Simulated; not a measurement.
# Charge state +3 of Hf_i (6-fold void) in HfO2 (P2_1/c)

Aim: the structure, spin and electronic states of Hf_i (6-fold void) in HfO2 (P2_1/c) with charge +3. The model is a cell of 96 host atoms with 1 Hf put in.

Main program and level: unnamed code; plane-wave PAW DFT, r2SCAN; relaxation and single points of a defect supercell at fixed charge in a uniform background.

## 1. The structure

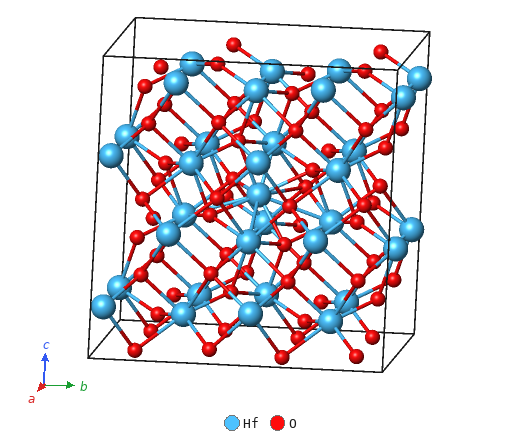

The cell as given, slightly off an axis (hafnium blue, oxygen red). Bonds to atoms that aren't drawn are left out.

The cell holds 97 atoms: 33 Hf and 64 O. Cell: a = 10.229 Å, b = 10.363 Å, c = 10.593 Å, α = 90.0°, β = 99.5°, γ = 90.0°. It derives from HfO2 (space group P2_1/c). Nearest the centre at fractional (0.435, 0.235, 0.483): Hf97 at 0.00 Å, O11 at 2.00 Å, Hf15 at 2.02 Å, O19 at 2.02 Å, O60 at 2.04 Å, O22 at 2.13 Å, O69 at 2.21 Å, O5 at 2.58 Å. The cell carries charge +3.

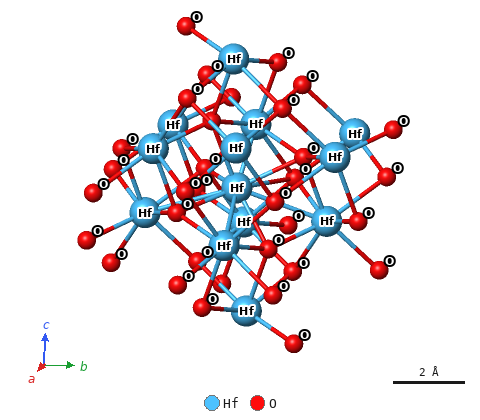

The atoms within 5 Å of the centre.

Known beforehand: the electronic dielectric constant, principal values (4.68, 5.06, 5.10), and the static one, principal values (15.30, 19.46, 21.76), computed on the host (DFPT, PBEsol, on the r2SCAN cell), and a cell off the functional's own equilibrium shifts the ionic part.

The cell's shortest repeat is 10.2 Å.

The total moment is held at 1 μB.

## 2. Relaxing the atoms, r2SCAN

Each atom starts 0.05 Å or so off its site in a random direction. Forces are taken at one point at (¼, ¼, ¼). The cell holds 3 electrons fewer than the neutral one, with a uniform background that keeps it neutral on the whole. The electron count is odd, so at least one spin is unpaired; this run locks the moment at 1 μB.

Input file qp3_M1.relax/input.yaml:

```yaml
crystal:
  lattice:
    - [5.11472524, 0.0, 0.00439096]
    - [0.0, 5.18131434, 0.0]
    - [-0.8752188, 0.0, 5.22383757]
  atoms:
    - { symbol: Hf, position: [0.27617734, 0.45817284, 0.70826142] }
    - { symbol: Hf, position: [0.72382266, 0.95817284, 0.79173858] }
    - { symbol: Hf, position: [0.72382266, 0.54182716, 0.29173858] }
    - { symbol: Hf, position: [0.27617734, 0.04182716, 0.20826142] }
    - { symbol: O, position: [0.44799697, 0.74237157, 0.97842192] }
    - { symbol: O, position: [0.55200303, 0.24237157, 0.52157808] }
    - { symbol: O, position: [0.55200303, 0.25762843, 0.02157808] }
    - { symbol: O, position: [0.44799697, 0.75762843, 0.47842192] }
    - { symbol: O, position: [0.06994267, 0.33347536, 0.34426322] }
    - { symbol: O, position: [0.93005733, 0.83347536, 0.15573678] }
    - { symbol: O, position: [0.93005733, 0.66652464, 0.65573678] }
    - { symbol: O, position: [0.06994267, 0.16652464, 0.84426322] }
  supercell: [2, 2, 2]
  defects:
    - { interstitial: { symbol: Hf, position: [0.434648, 0.235182, 0.483403] } }
total_charge: 3
basis:
  ecutwfc: 500
  xc_grid: 2
hamiltonian:
  xc: r2scan
  pseudopotentials: { kind: paw, paw: { folder: soft_1 } }
kpoints:
  mp_grid: { grid: [1, 1, 1], shift: [0.25, 0.25, 0.25] }
magnetization:
  spin_polarized: true
  initial_magnetization: 1
  spin_locking: { lock_magnetization: hard }
scf:
  occupations: { method: fixed }
  max_iter: 100
output:
  forces: true
  charged_corrections:
    epsilon: [[5.04, 0.0, 0.14], [0.0, 5.06, 0.0], [0.14, 0.0, 4.74]]
    static_epsilon: [[21.35, 0.0, 1.58], [0.0, 19.46, 0.0], [1.58, 0.0, 15.71]]
relax:
  f_tol: 0.02
  max_steps: 80
  random_displacement: { amplitude: 0.05, seed: 8993 }
checkpoint:
  write: "../qp3_M1.relax.run"
  compress: false
  write_wavefunctions: true
  write_every: 100000
```

Run with:

```bash
$ dft run input.yaml --threads 32 --pin off --max-ram 56524MiB --backend cuda --events-out ev --progress --plain --runs-dir out --max-vram 78GiB
```

Log:

```text
Warning: This run holds its total moment fixed (magnetization.spin_locking.lock_magnetization: hard) and mixes its density by anderson or broyden (scf.mixing.algorithm, typed or taken by auto). Slabs  [...]
Engine: dft, aarch64-unknown-linux-gnu
[...]
Pseudopotential: Hf, paw, valence charge 26, recommended cutoff 500 eV (meta_gga), soft_1/Hf.paw
Pseudopotential: O, paw, valence charge 6, recommended cutoff 500 eV (meta_gga), soft_1/O.paw
Functional definition: r2SCAN
[...]
Crystal: 97 atoms, lattice volume = 1107.655 Å³
Basis set: ecut = 500 eV, 28081 PW (Γ), exchange–correlation on 150×160×160 points (8 copies of the dense FFT grid, shifted against one another)
Bands: 744, of which v1, the nominal top of the filled ones, is band 620 counted from 1 (619 counted from 0)
[...]
spin=Collinear: Resta preconditioning applied to the charge; magnetization (m = ρ↑ − ρ↓) channel mixes plain (no charge-response kernel on spin).
SCF iter   2: F=—  HF=-555842.691143 eV  |F-HF|=—  |Δ(HF+E_count)|=    3.05e1  Δρ=3.57e-2 (↑3.52e-2 ↓3.57e-2)  dr2=5.18e1  dr2_τ=2.40e0  dr2_m=1.50e-1  M=1.000 μB ∫|m|=1.252 μB  β_m=1.20  ethr=3.10e-3 [...]
[...]
SCF iter  15: F=-555835.806873 eV  HF=-555835.806868 eV  |F-HF|=4.62e-6  |Δ(HF+E_count)|=   1.66e-5  Δρ=7.79e-6 (↑7.36e-6 ↓7.79e-6)  dr2=1.47e-6  dr2_τ=4.06e-8  dr2_m=2.12e-8  M=1.000 μB ∫|m|=1.098 μB [...]
SCF 1 converged in 15 iterations: F = -555835.806873 eV  dr2 = 1.47e-6
[...]
relax step   1: F+E_penalty+E_count = -555835.80687311 eV  Δ(F+E_penalty+E_count) = +0.000e0 eV  max|allowed force component| = 2.033e1 eV/Å  Δτ_max = 0.0000 Å  (15 SCF iters, dr2 threshold 1.00e-5 eV [...]
[...]
relax step   8: F+E_penalty+E_count = -555847.76837075 eV  Δ(F+E_penalty+E_count) = -1.959e-4 eV  max|allowed force component| = 5.816e-3 eV/Å  Δτ_max = 0.0029 Å  (7 SCF iters, accepted)
[...]
SCF converged after 2 iterations
[...]
```

The job ended after 18 s (1 × NVIDIA GB200 with 32 threads of Arm Neoverse V2, shared host; peak memory 4.1 GiB; 58 s of CPU time).

Step by step:

| step | energy less that of the first step (eV) | largest force component (eV/Å) |
| --- | --- | --- |
| 1 | 0.0000 | 20.3330 |
| 2 | -7.6234 | 6.6061 |
| 3 | -11.4893 | 1.2879 |
| 4 | -11.9150 | 0.3010 |
| 5 | -11.9447 | 0.2160 |
| 6 | -11.9565 | 0.1198 |
| 7 | -11.9613 | 0.0224 |
| 8 | -11.9615 | 0.0058 |

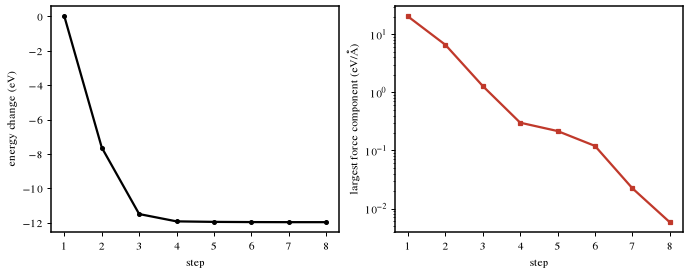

Energy and largest force along the relaxation.

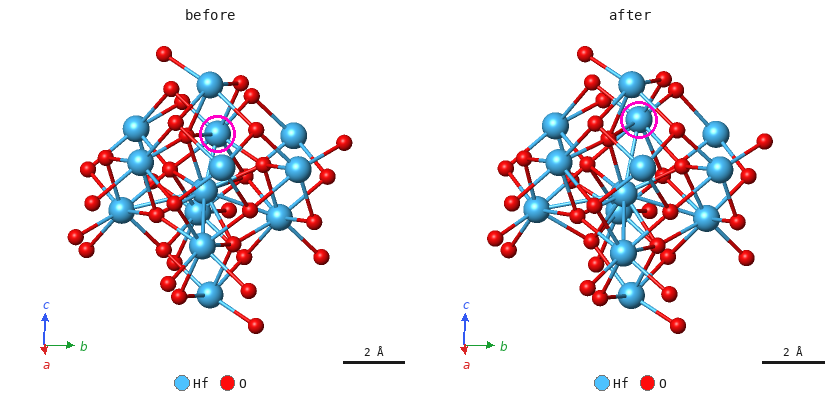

Before and after: the atoms that start within 5 Å of the centre. Hf15, which moves most, is ringed if it is among them.

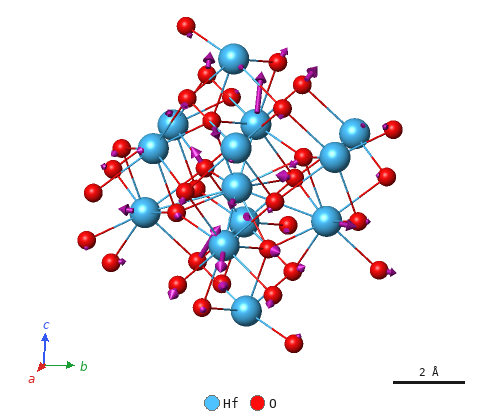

Displacements in the relaxation from the typed sites near the centre, exaggerated, the mean shift taken out; the longest in the cell stands for 0.47 Å.

The atoms that moved most (Å, from the sites as typed, ahead of the random displacement, the mean shift of all atoms taken out):

| atom | dx | dy | dz | length |
| --- | --- | --- | --- | --- |
| Hf15 | -0.254 | 0.005 | 0.396 | 0.471 |
| O6 | 0.195 | 0.211 | 0.358 | 0.459 |
| Hf49 | 0.279 | 0.007 | -0.163 | 0.324 |
| O20 | -0.155 | 0.095 | 0.128 | 0.223 |
| O19 | 0.019 | -0.107 | 0.161 | 0.194 |
| Hf2 | -0.031 | 0.186 | -0.030 | 0.191 |
| O18 | -0.105 | 0.007 | 0.156 | 0.189 |
| O5 | 0.124 | -0.127 | 0.033 | 0.180 |

The largest force component ends at 0.0058 eV/Å, within the tolerance of 0.02 eV/Å. The energy fell by 11.96 eV, counted from the randomly displaced start.

Neighbours of Hf97 at the end:

| atom | distance (Å) |
| --- | --- |
| O60 | 2.027 |
| O11 | 2.039 |
| O19 | 2.089 |
| O22 | 2.113 |
| O69 | 2.156 |
| O6 | 2.320 |
| O5 | 2.420 |
| Hf15 | 2.572 |

## 3. Levels and charges at this geometry

The relaxed structure is kept and the sampling changed to a 2×2×2 shifted mesh. This run also reports how far each state near the gap is spread, and the spin density at the nuclei.

The sampling is now a 2×2×2 shifted mesh.

Input file qp3_M1.point/input.yaml:

```yaml
crystal:
  checkpoint: "../qp3_M1.relax.run"
  host: checkpoint
total_charge: 3
basis:
  ecutwfc: 500
  xc_grid: 2
hamiltonian:
  xc: r2scan
  pseudopotentials: { kind: paw, paw: { folder: soft_1 } }
kpoints:
  mp_grid: { grid: [2, 2, 2], shift: [0.5, 0.5, 0.5] }
magnetization:
  spin_polarized: true
  initial_magnetization: 1
  spin_locking: { lock_magnetization: hard }
scf:
  occupations: { method: fermi_dirac, width: 0.01 }
  max_iter: 100
output:
  forces: true
  eigenvalues: true
  charged_corrections:
    epsilon: [[5.04, 0.0, 0.14], [0.0, 5.06, 0.0], [0.14, 0.0, 4.74]]
    static_epsilon: [[21.35, 0.0, 1.58], [0.0, 19.46, 0.0], [1.58, 0.0, 15.71]]
    defect_position: [0.434648, 0.235182, 0.483403]
  eigenstates: { localisation: true }
  populations: true
  efg: {}
checkpoint:
  read: "../qp3_M1.relax.run"
  write: "../qp3_M1.point.run"
  compress: false
  write_wavefunctions: false
  write_every: 100000
```

Log:

```text
[...]
crystal.checkpoint: the structure is that of <dir>, a `relax` run, at its step 8: its result, under r2scan at a charge of 3 e; 97 atoms read, 0 with a starting moment; crystal.structure_sha256 for thi [...]
Hf: output.efg is read without spin–orbit coupling, which moves field gradients at and beside such atoms by some per cent and up to a factor of two; PAW files take it under magnetization.noncollinear  [...]
[...]
Crystal: 97 atoms, lattice volume = 1107.655 Å³
Basis set: ecut = 500 eV, 28081 PW (Γ), exchange–correlation on 150×160×160 points (8 copies of the dense FFT grid, shifted against one another)
[...]
k-points: 4 of 8 (time reversal used)
[...]
SCF iter   1: F=—  HF=-555847.756886 eV  |F-HF|=—  |Δ(HF+E_count)|=         —  Δρ=2.30e-5 (↑2.30e-5 ↓1.95e-5)  dr2=1.25e-5  dr2_τ=2.39e-7  dr2_m=4.04e-7  M=1.000 μB ∫|m|=1.091 μB  β_m=1.20  ethr=3.24e [...]
[...]
SCF 1 converged in 5 iterations: F = -555847.764102 eV  dr2 = 4.19e-8
[...]
SCF converged after 5 iterations
[...]
--- Löwdin populations: 97 sites ---
[...]
spilling = 0.002623 (of n_electrons = 1239.000000)
[...]
```

Elapsed: 16 s, on 1 × NVIDIA GB200 with 32 threads; peak memory 5.2 GiB; 4.3 min of CPU time.

Under r2SCAN at a 2×2×2 shifted mesh the largest force component on this structure is 0.01 eV/Å.

From eigenstates.tsv, first k-point; energies on the run's zero. The participation number counts the atoms that a state is spread over, of 97; bands count from 0.

| spin | band | energy (eV) | occupation | participation | largest share on | share |
| --- | --- | --- | --- | --- | --- | --- |
| down | 613 | 12.511 | 1.00 | 45.0 | O34 | 0.05 |
| down | 614 | 12.564 | 1.00 | 38.0 | O47 | 0.08 |
| down | 615 | 12.604 | 1.00 | 49.5 | O48 | 0.05 |
| down | 616 | 12.645 | 1.00 | 34.6 | O93 | 0.07 |
| down | 617 | 12.834 | 1.00 | 32.0 | O96 | 0.06 |
| down | 618 | 12.855 | 1.00 | 34.1 | O81 | 0.06 |
| down | 619 | 16.987 | 0.00 | 11.1 | Hf97 | 0.23 |
| down | 620 | 17.327 | 0.00 | 11.8 | Hf97 | 0.22 |
| down | 621 | 17.852 | 0.00 | 47.8 | Hf49 | 0.07 |
| down | 622 | 17.914 | 0.00 | 60.0 | Hf13 | 0.04 |
| down | 623 | 18.030 | 0.00 | 49.5 | Hf2 | 0.06 |
| up | 614 | 12.561 | 1.00 | 37.8 | O47 | 0.08 |
| up | 615 | 12.602 | 1.00 | 49.3 | O48 | 0.05 |
| up | 616 | 12.642 | 1.00 | 35.1 | O93 | 0.07 |
| up | 617 | 12.830 | 1.00 | 30.5 | O96 | 0.06 |
| up | 618 | 12.851 | 1.00 | 34.3 | O48 | 0.05 |
| up | 619 | 15.934 | 1.00 | 6.0 | Hf97 | 0.30 |
| up | 620 | 17.154 | 0.00 | 11.0 | Hf97 | 0.22 |
| up | 621 | 17.826 | 0.00 | 47.7 | Hf49 | 0.07 |
| up | 622 | 17.880 | 0.00 | 53.5 | Hf13 | 0.05 |
| up | 623 | 17.982 | 0.00 | 44.8 | Hf2 | 0.07 |
| up | 624 | 18.049 | 0.00 | 53.4 | Hf1 | 0.05 |

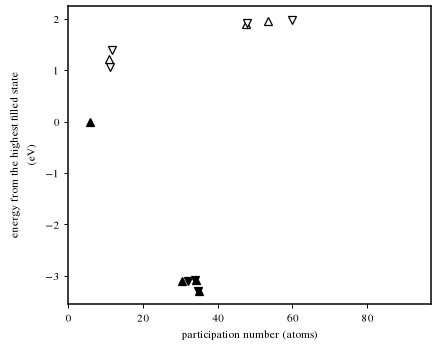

States next to the filling edge at the first k-point: energy against spread. Filled marks are occupied, open marks empty; triangles up and down are the spins.

Under r2SCAN at the first k-point of a 2×2×2 shifted mesh, the highest filled state is spin up, spread over 6 of 97 atoms, and the lowest empty one, 1.05 eV above it, is spin down, spread over 11 of 97 atoms.

The largest moments in the atoms' spheres: Hf97 0.16, Hf15 0.13, O60 0.02, O11 0.02, O20 0.01, Hf2 0.01 μB.

Contact couplings A = (2/3) μ0 ge μB gN μN ρs / (2S h), for each element's most abundant magnetic isotope:

| atom | isotope | distance from the centre (Å) | contact spin density (e/Å³) | A (MHz) |
| --- | --- | --- | --- | --- |
| Hf97 | 177Hf | 0.11 | -0.716 | -19.2 |
| Hf15 | 177Hf | 2.48 | 0.377 | 10.1 |
| Hf2 | 177Hf | 2.94 | -0.288 | -7.8 |
| Hf64 | 177Hf | 3.24 | 0.231 | 6.2 |
| Hf14 | 177Hf | 5.32 | 0.169 | 4.5 |
| O60 | 17O | 2.07 | 0.0365 | -3.3 |
| O20 | 17O | 4.23 | 0.0336 | -3.0 |
| Hf26 | 177Hf | 3.02 | -0.100 | -2.7 |
| O11 | 17O | 2.10 | 0.0286 | -2.6 |
| O23 | 17O | 3.85 | 0.0285 | -2.6 |

From the caveats of place-levels on the r2SCAN run of this state at a 2×2×2 shifted mesh, each cut to its opening words:

- charge +3 (1 μB): it parts from the run that its charge is read beside by 3 carriers, of which the mean alone is read, by the spins about the atoms: that is narrow, but one of [...]
- charge +3 (1 μB): its alignment with the host at atomic sites is doubtful: the mean over the far sites moves by +0.0581 eV from their farther parts to their nearer, more than [...]
- charge +3 (1 μB): its displacements don't fall off away from the defect: farther atoms stand 0.034 Å off the host's places
- charge +3 (1 μB): flagged: stability check not made

## 4. Summary of results

| Quantity | Value |
| --- | --- |
| charge | +3 |
| total moment | 1.00 μB, locked in the input |
| energy gained in the first finished relaxation of this state as set up | 11.96 eV, from the start as set up |
| largest displacement from the places given at the start | 0.47 Å |
| neighbours of Hf97 | O 2.03, O 2.04, O 2.09, O 2.11, O 2.16, O 2.32 Å |
| correction by place-levels, image charge and alignment (r2SCAN) | 2.00 eV |
| highest filled state at the first k-point | spin up, spread over 6 of 97 atoms |
| lowest empty state at the first k-point | 1.05 eV above it, spin down, spread over 11 of 97 atoms |
| largest contact hyperfine coupling | -19.2 MHz (177Hf, Hf97) |

In words: At charge +3 the cell relaxes by 11.96 eV from its start (a figure that depends in part on that start) in its first finished relaxation; after the last one (r2SCAN) atoms stand up to 0.47 Å from the places given at the start; at the first k-point the highest filled state is spread over 6 of 97 atoms and the lowest empty one lies 1.05 eV above it. place-levels (r2SCAN) holds charge +3 at 1 μB, and puts (+4/+3) at 2.60 eV and (+3/+2) at 3.23 eV above the valence top, with a gap of 4.60 eV. The energy fell by 11.961 eV from the randomly displaced start; against the sites as typed, Hf15 ends farthest off, by 0.47 Å, once the mean shift is taken out. Against a neutral run at the same places, place-levels reads the difference in charge as narrow (1.68 Å where it is widest against the cell, wide from 1.81 Å); the carrier so read can be that of either run. What this leaves open: r2SCAN makes the gap too small and tends to spread out bound carriers; spin–orbit coupling, which can matter with heavy atoms, is left out.

[Logs are printed without paths, hosts, clocks, repeated set-up lines and the standing remarks that a program may print on its own settings, such as how far it seeks lower states.]

[Hosts, paths, dates, database ids (printed as entryN), source tags and the programs' standing remarks are cut or masked in the printed files.]

[A defect's name tells the site on which it was built; relaxed atoms can leave that site.]

[For some hosts the program warned that the k-mesh of the response run may be too coarse for force constants and the static dielectric constant; such warnings are not shown here.]
